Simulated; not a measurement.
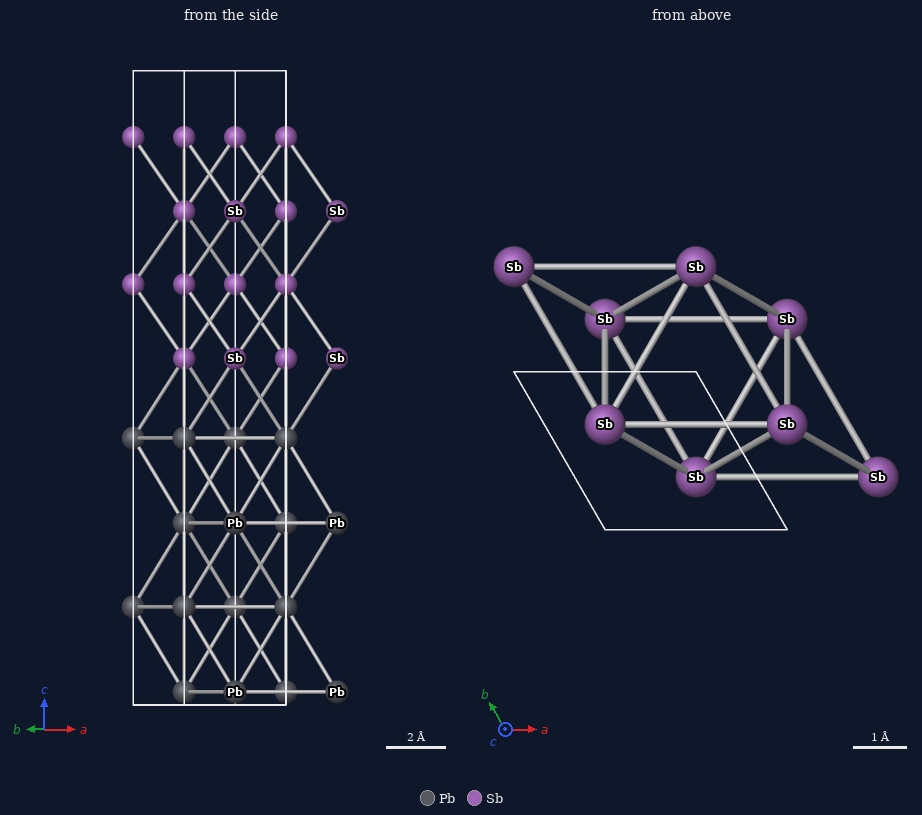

A ball-and-stick picture of a periodic stack of two materials, seen from the side and from above; the box is the simulation cell in a reduced setting, and 2×2 cells are drawn in the plane (a layer on the cell's face shows at both ends).

**Describe the two parts of the stack.**

Pb (0 0 1) (P6_3/mmc, 4 atoms) and Sb (0 0 1) (P6_3/mmc, 4 atoms).

**Give the in-plane cell and the period of the stack.**

The in-plane vectors are 3.47 and 3.47 Å long, those of Pb, to which Sb is strained; the stack repeats after 21.6 Å.

The atoms and the stacking vector were relaxed with DFT PBEsol, scalar-relativistic, plane waves, PAW, the in-plane cell held. The two parents, named as they started, are listed structures, not always the stable forms, and thin layers can change their stacking on relaxation.

The PBEsol cell relaxation behind this (8 atoms in its input) took 75 s on one thread (processor not recorded). The program was a development build.
